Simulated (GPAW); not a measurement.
# BaTiO3: what the settings do to the optical spectrum, part 2 of 2

Aim: to see which settings the spectrum of BaTiO3 depends on, and what each costs. The cell comes from an older database entry, whose edges can differ from later determinations, mostly by under a per cent.

GPAW 26.7.0; DFT, PBE, plane-wave PAW (GPAW data sets), scalar-relativistic, RPA, optical limit.

So far. Step 6 (Scissors of 0.8 eV): The most distinct maxima of the Im ε, E ∥ x (base run) lie at 4.16 and 8.70 eV, the highest at 4.16 eV.  Step 7 (Scissors of 1.2 eV): ε∞ goes from 5.85 to 5.04, at about the same cost with the bands' step included (this step alone took 11 s, against 11 s).

The database entry behind the starting cell differs from later determinations by our own check (c/a about 0.6 % short), so it need not match the best structure at ambient conditions.

### 8. Scissors of 1.6 eV (continued)

The runs together, line E ∥ x. The Im ε, E ∥ x by photon energy; read off at these points:

```csv
photon energy (eV),base run,scissors of 1.6 eV
0.00,0,0
0.50,0.0332,0.0117
1.00,0.0764,0.0245
1.50,0.155,0.0401
2.00,0.498,0.0611
2.50,1.37,0.0935
3.00,3.29,0.155
3.50,5.07,0.374
4.00,6.38,1.17
4.16,7.24,1.57
4.50,6.13,2.82
5.00,3.49,4.45
5.50,2.91,5.78
5.77,2.69,7.27
6.00,2.88,6.67
6.50,3.46,3.75
7.00,4.19,3.29
7.21,4.54,2.59
7.50,4.38,2.74
8.00,4.37,3.49
8.50,4.24,4.07
8.70,4.66,4.37
9.00,4.00,4.29
9.50,3.67,4.05
10.00,3.71,3.97
10.31,3.77,4.66
10.50,3.53,4.16
11.00,2.74,3.86
11.50,2.26,3.58
12.00,1.89,3.61
12.50,1.31,2.79
13.00,0.923,2.28
13.50,0.718,2.03
```

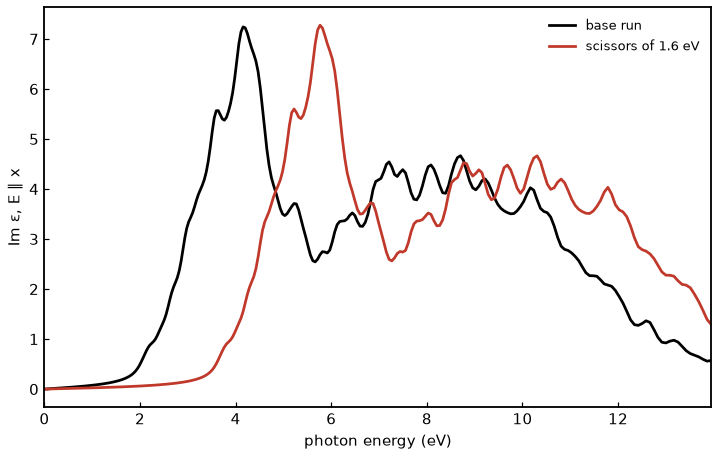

Im ε, E ∥ x, plotted against photon energy.

ε∞ goes from 5.85 to 4.84, at about the same cost with the bands' step included (this step alone took 11 s, against 11 s).

### 9. Scissors of 2 eV

The gap is opened by hand; the transitions move up and the static response falls.

Input file df.py:

```python
from gpaw.response.df import DielectricFunction

df = DielectricFunction('full.gpw', frequencies={'type': 'nonlinear', 'domega0': 0.03, 'omega2': 8},
                        ecut=50,
                        eta=0.15,
                        nbands=51,
                        eshift=2.0,
                        txt='df.txt')
for direction in ['x', 'z']:
    df.get_dielectric_function(xc='RPA', direction=direction, filename=f'df_{direction}.csv')
```

Run with:

```bash
$ OMP_NUM_THREADS=1 python df.py
```

Numbers of over 12 decimals in the logs are rounded to 6 here.

Output:

```text
Using integrator: PointIntegrator
NonLinearFrequencyDescriptor(from 0.000 to 88.070 eV, 529 points)
Nonperiodic BCs:  [False False False]
Using integrator: PointIntegrator
NonLinearFrequencyDescriptor(from 0.000 to 88.070 eV, 529 points)
Nonperiodic BCs:  [False False False]

Calculating chi0 body with:
    Ground state adapter containing:
    Number of spins: 1
    Number of kpoints: 343
    Number of irreducible kpoints: 40
    Number of completely occupied states: 20
    Number of partially occupied states: 20

    Linear response parametrization:
    q_c: [0.0, 0.0, 0.0]
[...]
Calculating chi0 optical extensions with:
    Ground state adapter containing:
    Number of spins: 1
    Number of kpoints: 343
    Number of irreducible kpoints: 40
    Number of completely occupied states: 20
    Number of partially occupied states: 20

    Linear response parametrization:
    Number of frequency points: 529
    Planewave cutoff: 50.0
    Number of bands: 51
    Number of planewaves: 57
    Broadening (eta): 0.15
Integrating chi0 head and wings.

Symmetries of q_c:
    Direct symmetries (Uq -> q): 8
    Indirect symmetries (TUq -> q): 8
In total 16 allowed symmetries.

40 groups of equivalent kpoints. 88.338192% reduction.

Integral kind: spectral function wings
```

Wall time 12 s (1 thread of Intel Xeon Platinum 8375C at 2.90GHz (Ice Lake), shared host); peak memory 0.37 GiB.

Numbers from this step:

* electronic dielectric constant ε∞, mean over x, y and z (by symmetry where fewer were run): 4.663

The Im ε, E ∥ x has structure finer than the step of the table below, so its rows give means over 1 eV, whole bins alone (the curve runs from 0 to 14.0 eV). Peaks (eV: height): base run 4.2: 7.24, 8.7: 4.67; scissors of 2 eV 6.2: 7.28, 10.7: 4.65.

The runs together, line E ∥ x. Im ε, E ∥ x against photon energy; means over each step:

```csv
photon energy (eV),base run,scissors of 2 eV
1,0.0819,0.0202
2,0.597,0.0487
3,3.12,0.111
4,6.21,0.619
5,3.96,3.14
6,3.01,6.24
7,3.99,3.99
8,4.12,3.03
9,4.20,4.00
10,3.68,4.13
11,2.77,4.20
12,1.79,3.69
13,1.03,2.78
```

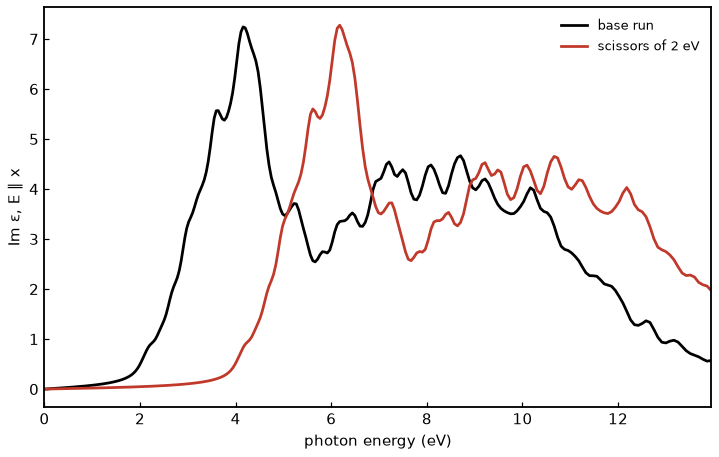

Im ε, E ∥ x against photon energy.

ε∞ goes from 5.85 to 4.66, at about the same cost with the bands' step included (this step alone took 12 s, against 11 s).

### 10. Runs side by side

Times include the step that made the bands; memory is that of the last step alone.

Times are for 1 thread of Intel Xeon Platinum 8375C at 2.90GHz (Ice Lake), shared host. The series side by side:

```csv
no.,run,"electronic dielectric constant ε∞, mean over x, y and z (by symmetry where fewer were run)",time,memory (GiB)
1,"dielectric function, RPA",5.846,64 s,0.37
2,scissors of 0.4 eV,5.537,65 s,0.37
3,scissors of 0.8 eV,5.272,64 s,0.37
4,scissors of 1.2 eV,5.043,65 s,0.37
5,scissors of 1.6 eV,4.842,65 s,0.37
6,scissors of 2 eV,4.663,65 s,0.37
```

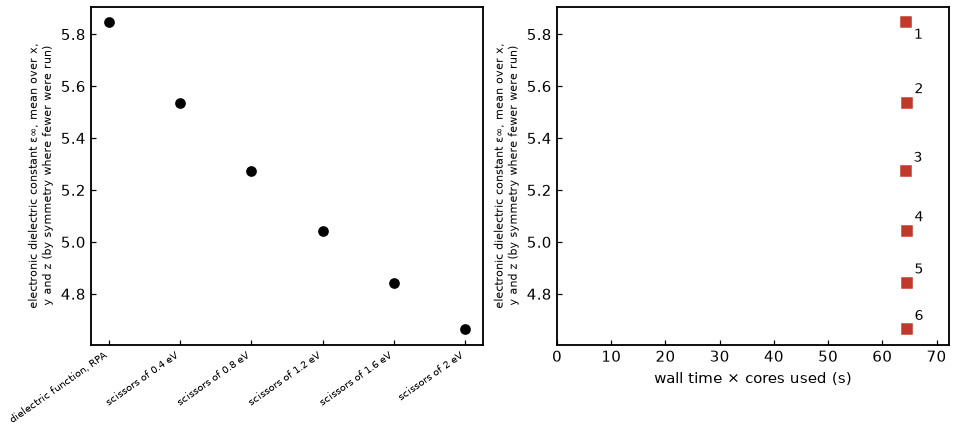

The series as plots; the last panel sets the first result against cost, with the runs numbered as in the table.

### 11. What came out

| Quantity | Value |
| --- | --- |
| electronic dielectric constant ε∞, mean over x, y and z (by symmetry where fewer were run) (RPA) | 5.85 |

ε∞ moves most in “scissors of 2 eV” (-20 %), “scissors of 1.6 eV” (-17 %) and “scissors of 1.2 eV” (-14 %). On the mesh the gap is 1.90 eV and the least direct gap 2.09 eV, so on this mesh the band edges lie at different points. Across the runs of step 10 the electronic dielectric constant ε∞, mean over x, y and z (by symmetry where fewer were run) runs from 4.66 (scissors of 2 eV) to 5.85 (dielectric function, RPA). Excitons and phonon-assisted transitions are missing; PBE gaps are as a rule too small, which pulls the onset down and ε∞ up. Spin-orbit coupling is left out although heavy atoms are present. In this version of GPAW the matrix elements of the optical limit are incomplete, which can lower ε − 1 by up to a tenth where first-row anions or d states rule, and shift it by more in d metals. In the base run the sum runs over mesh points 0.22 Å⁻¹ apart with no interpolation, so peaks are partly noise of the mesh and static values carry its error.

[Machine, clock and banner lines and Python warnings are left out of the logs.]

[Logs are printed without paths, hosts, clocks, repeated set-up lines and the standing remarks that a program may print on its own settings, such as how far it seeks lower states.]

[Hosts, paths, dates, database ids (printed as entryN), source tags and the programs' standing remarks are cut or masked in the printed files.]
